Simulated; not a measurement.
# C₄H₁₁BO: a spread of methods and bases

How do the results and run time of C₄H₁₁BO respond when the settings are drawn wide?

Computed with an electronic-structure code, Gaussian basis. Level: the settings change from run to run.

## (1) The molecule

An earlier PBE0-D4 in a triple-zeta def2 set relaxation fixed the geometry.

SMILES `CCB(O)CC`, 17 atoms, charge 0, spin multiplicity 1.

Atoms are counted from 1 here; the program's logs count them from 0.

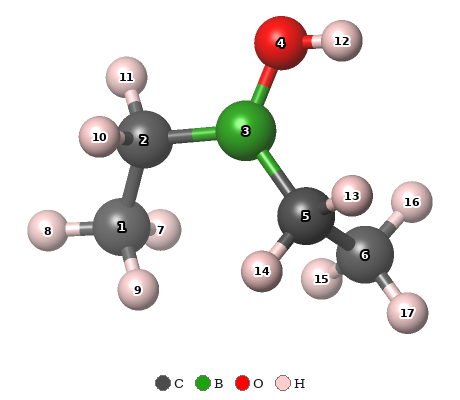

The geometry (carbon dark grey, boron green, oxygen red, hydrogen pink); atoms are numbered from 1 in the order of the file.

## (2) RPA/cc-pVTZ-DK

Options: atoms shaken by 0.08 Å, density fitting with cc-pVTZ-jkfit, correlated electrons set to outside_noble_gas.

Contents of in.yaml:

```yaml
crystal:
  periodic: [false, false, false]
  atoms:
    - {symbol: C, position_ang: [-0.884484, -0.384697, -1.775891]}
    - {symbol: C, position_ang: [-0.250321, -1.443842, -0.904917]}
    - {symbol: B, position_ang: [0.229584, -0.736522, 0.684889]}
    - {symbol: O, position_ang: [0.154290, -1.598591, 1.545138]}
    - {symbol: C, position_ang: [0.976147, 0.420149, 0.606046]}
    - {symbol: C, position_ang: [-0.137313, 1.730555, 1.110954]}
    - {symbol: H, position_ang: [-1.803483, 0.155879, -1.492400]}
    - {symbol: H, position_ang: [-1.293201, -0.862084, -2.622261]}
    - {symbol: H, position_ang: [-0.108365, 0.336771, -1.994035]}
    - {symbol: H, position_ang: [0.575621, -1.935357, -1.352532]}
    - {symbol: H, position_ang: [-0.980262, -2.231986, -0.674363]}
    - {symbol: H, position_ang: [0.531062, -1.250613, 2.424828]}
    - {symbol: H, position_ang: [1.739650, 0.552810, 1.484394]}
    - {symbol: H, position_ang: [1.534991, 0.840305, -0.276721]}
    - {symbol: H, position_ang: [-0.818737, 1.699032, 0.252329]}
    - {symbol: H, position_ang: [-0.561470, 1.379946, 1.878452]}
    - {symbol: H, position_ang: [0.490413, 2.573859, 1.227385]}
basis:
  gaussian: {orbitals: cc-pVTZ-DK, fitting: {mean_field: cc-pVTZ-jkfit}}
hamiltonian: {xc: {name: HF}}
correlation: {method: rpa, electrons: outside_noble_gas}
```

Run with:

```bash
dft run in.yaml --threads 4 --pin off --events-out ev --progress --plain --max-ram 11315MiB
```

Output:

```text
Functional definition: HF
  name "HF"
  cite "Fock, Z. Phys. 61, 126 (1930) doi:10.1007/BF01340294"
  parent pbe
  exchange = exact_x
  correlation = 0
804 factors; integrals over basis functions are off by at most 6.7e-1 eV
mean field evaluation 1: about -7002.8029 eV, gradient 4.9e1 eV
mean field evaluation 2: about -7007.4411 eV, gradient 2.3e1 eV
mean field evaluation 4: about -7008.5585 eV, gradient 1.3e0 eV
mean field evaluation 8: about -7008.5638 eV, gradient 2.8e-6 eV
mean field -7008.56382832 eV, -257.5599701157 hartree, gradient 2.8e-6 eV, S^2 0.000000; 0 other end points of the search recorded, 0 dependent functions left out
6 core orbitals not correlated: weight in the atoms' cores, before any rotation towards them, 1.000 or more for the frozen orbitals, at most 0.000 for the correlated occupied ones
reference -7008.56382832 eV, -257.5599701157 hartree; 18, 18 occupied and 310, 310 virtual orbitals, 804 factors
Total energy: -7043.73320572 eV, -258.8524208963 hartree
Relativity: scalar
```

Wall time 3.5 s (4 threads of Arm Neoverse V2, shared host); peak memory 0.64 GiB.

## (3) r2SCAN0/STO-3G

Set apart from the defaults: unrestricted orbitals, D4 dispersion.

Contents of in.yaml:

```yaml
crystal:
  periodic: [false, false, false]
  atoms:
    - {symbol: C, position_ang: [-0.807127, -0.357827, -1.825917]}
    - {symbol: C, position_ang: [-0.253491, -1.371973, -0.830058]}
    - {symbol: B, position_ang: [0.290161, -0.803849, 0.532224]}
    - {symbol: O, position_ang: [0.128169, -1.607319, 1.624164]}
    - {symbol: C, position_ang: [0.993042, 0.604397, 0.681290]}
    - {symbol: C, position_ang: [-0.026909, 1.698547, 1.023546]}
    - {symbol: H, position_ang: [-1.714120, 0.120269, -1.446460]}
    - {symbol: H, position_ang: [-1.064042, -0.825620, -2.779418]}
    - {symbol: H, position_ang: [-0.086050, 0.436425, -2.037184]}
    - {symbol: H, position_ang: [0.607943, -1.883955, -1.287758]}
    - {symbol: H, position_ang: [-0.983256, -2.164792, -0.636967]}
    - {symbol: H, position_ang: [0.526196, -1.244626, 2.419987]}
    - {symbol: H, position_ang: [1.759404, 0.572221, 1.466644]}
    - {symbol: H, position_ang: [1.512687, 0.878689, -0.242604]}
    - {symbol: H, position_ang: [-0.783249, 1.798054, 0.241512]}
    - {symbol: H, position_ang: [-0.553161, 1.478584, 1.956633]}
    - {symbol: H, position_ang: [0.453803, 2.672765, 1.140385]}
basis:
  gaussian: {orbitals: STO-3G}
magnetization: {spin_polarized: true, initial_magnetization: 0}
hamiltonian: {xc: {name: r2SCAN0}, dispersion: d4}
output: {forces: true}
```

Same command.

Output:

```text
Functional definition: r2SCAN0
  name "r2SCAN0"
  cite "Bursch, Neugebauer, Ehlert & Grimme, J. Chem. Phys. 156, 134105 (2022) doi:10.1063/5.0086040"
  cite "Furness, Kaplan, Ning, Perdew & Sun, J. Phys. Chem. Lett. 11, 8208 (2020) doi:10.1021/acs.jpclett.0c02405"
  cite "Furness, Kaplan, Ning, Perdew & Sun, J. Phys. Chem. Lett. 11, 9248 (2020) doi:10.1021/acs.jpclett.0c03077"
  parent r2scan
  parameter a = 0.25
  parameter k0 = 0.174
  parameter k1 = 0.065
  parameter a1 = 4.9479
  exchange = (1 - a)*r2scan_x(k0 = k0, k1 = k1, a1 = a1) + a*exact_x
  correlation = r2scan_c
577 factors; integrals over basis functions are off by at most 1.0e-4 eV
mean field evaluation 1: about -6960.5987 eV, gradient 9.5e0 eV
mean field evaluation 2: about -6960.6096 eV, gradient 1.0e1 eV
mean field evaluation 4: about -6961.1893 eV, gradient 3.9e-1 eV
mean field evaluation 8: about -6961.1411 eV, gradient 6.6e-3 eV
mean field -6961.14111949 eV, -255.8172177102 hartree, gradient 3.9e-5 eV, S^2 0.000000; 0 other end points of the search recorded, 0 dependent functions left out
the calculation of the forces begins
reference -6961.14112579 eV, -255.8172179419 hartree; 24, 24 occupied and 17, 17 virtual orbitals, 577 factors
Total energy: -6961.24172049 eV, -255.8209147290 hartree
Atom 0 at    -0.807127    -0.357827    -1.825917 Å, force    -0.276779     0.506955    -0.356763 eV/Å
Atom 1 at    -0.253491    -1.371973    -0.830058 Å, force     0.423799    -0.696410     0.232933 eV/Å
Atom 2 at     0.290161    -0.803849     0.532224 Å, force    -0.116136    -0.309282     1.225598 eV/Å
Atom 3 at     0.128169    -1.607319     1.624164 Å, force    -1.221621    -0.996935    -2.984089 eV/Å
Atom 4 at     0.993042     0.604397     0.681290 Å, force     0.547583    -0.208105    -0.188922 eV/Å
Atom 5 at    -0.026909     1.698547     1.023546 Å, force    -0.370656     0.391743     0.142944 eV/Å
Atom 6 at    -1.714120     0.120269    -1.446460 Å, force    -0.017915    -0.018449     0.062198 eV/Å
Atom 7 at    -1.064042    -0.825620    -2.779418 Å, force     0.003705    -0.110777    -0.029179 eV/Å
Atom 8 at    -0.086050     0.436425    -2.037184 Å, force     0.062345    -0.034652     0.058545 eV/Å
Atom 9 at     0.607943    -1.883955    -1.287758 Å, force    -0.092688     0.054201    -0.132344 eV/Å
Atom 10 at    -0.983256    -2.164792    -0.636967 Å, force    -0.110661     0.047793    -0.079121 eV/Å
Atom 11 at     0.526196    -1.244626     2.419987 Å, force     1.178186     1.309972     2.043451 eV/Å
Atom 12 at     1.759404     0.572221     1.466644 Å, force    -0.068289     0.071074     0.025315 eV/Å
Atom 13 at     1.512687     0.878689    -0.242604 Å, force    -0.062095     0.043690     0.004853 eV/Å
Atom 14 at    -0.783249     1.798054     0.241512 Å, force     0.015521    -0.048918    -0.071708 eV/Å
Atom 15 at    -0.553161     1.478584     1.956633 Å, force     0.022568    -0.046201     0.042721 eV/Å
Atom 16 at     0.453803     2.672765     1.140385 Å, force     0.083132     0.044302     0.003568 eV/Å
Dipole moment:     0.140962     0.101579     0.234184 e Å
```

Wall time 2.2 s (4 threads of Arm Neoverse V2, shared host).

Largest force 3.375 eV/Å, dipole 1.40 D, ⟨S²⟩ 0.000.

## (4) PBE0-DH/def2-SVP

in.yaml: that of step 3 with these lines changed.

```diff
@@ -21,5 +21,4 @@
 basis:
-  gaussian: {orbitals: STO-3G}
-magnetization: {spin_polarized: true, initial_magnetization: 0}
-hamiltonian: {xc: {name: r2SCAN0}, dispersion: d4}
+  gaussian: {orbitals: def2-SVP}
+hamiltonian: {xc: {name: PBE0-DH}}
 output: {forces: true}
```

Launched as before.

Output:

```text
Functional definition: PBE0-DH
  name "PBE0-DH"
  cite "Brémond & Adamo, J. Chem. Phys. 135, 024106 (2011) doi:10.1063/1.3604569"
  cite "Perdew, Burke & Ernzerhof, Phys. Rev. Lett. 77, 3865 (1996) doi:10.1103/PhysRevLett.77.3865"
  parameter a = 1/2
  parameter c = 1/8
  exchange = (1 - a)*pbe_x + a*exact_x
  correlation = (1 - c)*pbe_c + c*(mp2_os + mp2_ss)
1425 factors; integrals over basis functions are off by at most 1.4e-3 eV
mean field evaluation 1: about -7027.3982 eV, gradient 5.7e1 eV
mean field evaluation 2: about -7028.0914 eV, gradient 5.7e1 eV
mean field evaluation 4: about -7035.3237 eV, gradient 4.5e0 eV
mean field evaluation 8: about -7035.3796 eV, gradient 2.9e-1 eV
mean field evaluation 16: about -7035.3798 eV, gradient 5.9e-5 eV
mean field -7035.37978170 eV, -258.5454382258 hartree, gradient 4.2e-6 eV, S^2 0.000000; 0 other end points of the search recorded, 0 dependent functions left out
6 core orbitals not correlated: weight in the atoms' cores, before any rotation towards them, 1.000 or more for the frozen orbitals, at most 0.000 for the correlated occupied ones
reference -7035.37980148 eV, -258.5454389528 hartree; 18, 18 occupied and 115, 115 virtual orbitals, 1425 factors
second order -28.40422699 eV of doubles, -0.00000000 eV of singles
the calculation of the forces begins
Total energy: -7038.93032986 eV, -258.6759184639 hartree
Atom 0 at    -0.807127    -0.357827    -1.825917 Å, force     0.091199    -0.174728     0.168859 eV/Å
Atom 1 at    -0.253491    -1.371973    -0.830058 Å, force    -0.067721     0.201659    -0.140099 eV/Å
Atom 2 at     0.290161    -0.803849     0.532224 Å, force    -0.022421    -0.203038     0.268163 eV/Å
Atom 3 at     0.128169    -1.607319     1.624164 Å, force     0.079121     0.154398    -0.068860 eV/Å
Atom 4 at     0.993042     0.604397     0.681290 Å, force    -0.193587     0.137463     0.045583 eV/Å
Atom 5 at    -0.026909     1.698547     1.023546 Å, force     0.186710    -0.207812    -0.055376 eV/Å
Atom 6 at    -1.714120     0.120269    -1.446460 Å, force    -0.131366     0.072289     0.041968 eV/Å
Atom 7 at    -1.064042    -0.825620    -2.779418 Å, force    -0.042665    -0.052821    -0.138973 eV/Å
Atom 8 at    -0.086050     0.436425    -2.037184 Å, force     0.095450     0.110019    -0.040440 eV/Å
Atom 9 at     0.607943    -1.883955    -1.287758 Å, force     0.107585    -0.053295    -0.018638 eV/Å
Atom 10 at    -0.983256    -2.164792    -0.636967 Å, force    -0.083101    -0.101888     0.051393 eV/Å
Atom 11 at     0.526196    -1.244626     2.419987 Å, force    -0.058150    -0.031444    -0.131324 eV/Å
Atom 12 at     1.759404     0.572221     1.466644 Å, force     0.095094    -0.018588     0.093462 eV/Å
Atom 13 at     1.512687     0.878689    -0.242604 Å, force     0.072806     0.017022    -0.120523 eV/Å
Atom 14 at    -0.783249     1.798054     0.241512 Å, force    -0.109561     0.022729    -0.105308 eV/Å
Atom 15 at    -0.553161     1.478584     1.956633 Å, force    -0.074374    -0.019880     0.129422 eV/Å
Atom 16 at     0.453803     2.672765     1.140385 Å, force     0.054980     0.147915     0.020690 eV/Å
Dipole moment:     0.159504     0.200356     0.159735 e Å
```

Wall time 7 s (4 threads of Arm Neoverse V2, shared host); peak memory 0.51 GiB.

Largest force 0.337 eV/Å, dipole 1.45 D.

## (5) wPBEh/pcseg-2

in.yaml: that of step 4 with these lines changed.

```diff
@@ -21,4 +21,4 @@
 basis:
-  gaussian: {orbitals: def2-SVP}
-hamiltonian: {xc: {name: PBE0-DH}}
+  gaussian: {orbitals: pcseg-2}
+hamiltonian: {xc: {name: wPBEh}}
 output: {forces: true}
```

Same command.

Output:

```text
Functional definition: wPBEh
  name "wPBEh"
  cite "Heyd, Scuseria & Ernzerhof, J. Chem. Phys. 118, 8207 (2003) doi:10.1063/1.1564060"
  cite "Krukau, Vydrov, Izmaylov & Scuseria, J. Chem. Phys. 125, 224106 (2006) doi:10.1063/1.2404663"
  cite "Heyd & Scuseria, J. Chem. Phys. 120, 7274 (2004) doi:10.1063/1.1668634"
  cite "Ernzerhof & Perdew, J. Chem. Phys. 109, 3313 (1998) doi:10.1063/1.476928"
  cite "Perdew, Burke & Ernzerhof, Phys. Rev. Lett. 77, 3865 (1996) doi:10.1103/PhysRevLett.77.3865"
  parent pbe
  parameter a = 0.25
  parameter omega = 0.11/bohr
  exchange = wpbe_x - a*pbe_x_sr(omega) + a*exact_x_sr(omega)
  correlation = pbe_c
1544 factors; their error is unknown
131 factors; integrals over basis functions are off by at most 3.1e-7 eV
mean field evaluation 1: about -7029.3616 eV, gradient 9.1e1 eV
mean field evaluation 2: about -7013.6240 eV, gradient 1.2e2 eV
mean field evaluation 4: about -7047.5620 eV, gradient 7.0e0 eV
mean field evaluation 8: about -7047.6626 eV, gradient 3.6e-1 eV
mean field evaluation 16: about -7047.6450 eV, gradient 3.2e-4 eV
mean field -7047.64504983 eV, -258.9961785158 hartree, gradient 5.6e-5 eV, S^2 0.000000; 0 other end points of the search recorded, 0 dependent functions left out
the calculation of the forces begins
reference -7047.64510995 eV, -258.9961807253 hartree; 24, 24 occupied and 310, 310 virtual orbitals, 1544 factors
Total energy: -7047.64510995 eV, -258.9961807253 hartree
Atom 0 at    -0.807127    -0.357827    -1.825917 Å, force    -0.022822     0.026127    -0.046392 eV/Å
Atom 1 at    -0.253491    -1.371973    -0.830058 Å, force     0.004889    -0.044700    -0.011497 eV/Å
Atom 2 at     0.290161    -0.803849     0.532224 Å, force    -0.004531    -0.027144     0.010483 eV/Å
Atom 3 at     0.128169    -1.607319     1.624164 Å, force     0.068381     0.069841     0.102763 eV/Å
Atom 4 at     0.993042     0.604397     0.681290 Å, force     0.044611    -0.005093    -0.003844 eV/Å
Atom 5 at    -0.026909     1.698547     1.023546 Å, force    -0.030040     0.050738     0.019726 eV/Å
Atom 6 at    -1.714120     0.120269    -1.446460 Å, force     0.030996    -0.017759    -0.021080 eV/Å
Atom 7 at    -1.064042    -0.825620    -2.779418 Å, force     0.007015     0.021310     0.032540 eV/Å
Atom 8 at    -0.086050     0.436425    -2.037184 Å, force    -0.029480    -0.029259     0.003051 eV/Å
Atom 9 at     0.607943    -1.883955    -1.287758 Å, force    -0.030813     0.010656     0.014888 eV/Å
Atom 10 at    -0.983256    -2.164792    -0.636967 Å, force     0.027047     0.023188    -0.007536 eV/Å
Atom 11 at     0.526196    -1.244626     2.419987 Å, force    -0.055553    -0.061448    -0.097168 eV/Å
Atom 12 at     1.759404     0.572221     1.466644 Å, force    -0.021381     0.003394    -0.025756 eV/Å
Atom 13 at     1.512687     0.878689    -0.242604 Å, force    -0.011910    -0.005332     0.034392 eV/Å
Atom 14 at    -0.783249     1.798054     0.241512 Å, force     0.027674     0.001994     0.031632 eV/Å
Atom 15 at    -0.553161     1.478584     1.956633 Å, force     0.018360     0.016206    -0.033650 eV/Å
Atom 16 at     0.453803     2.672765     1.140385 Å, force    -0.022445    -0.032718    -0.002554 eV/Å
Dipole moment:     0.154880     0.208512     0.122497 e Å
```

It took 8 s on 4 threads of Arm Neoverse V2, shared host; peak memory 1.2 GiB.

Largest force 0.142 eV/Å, dipole 1.38 D.

(Part 1 of 2 ends here.)
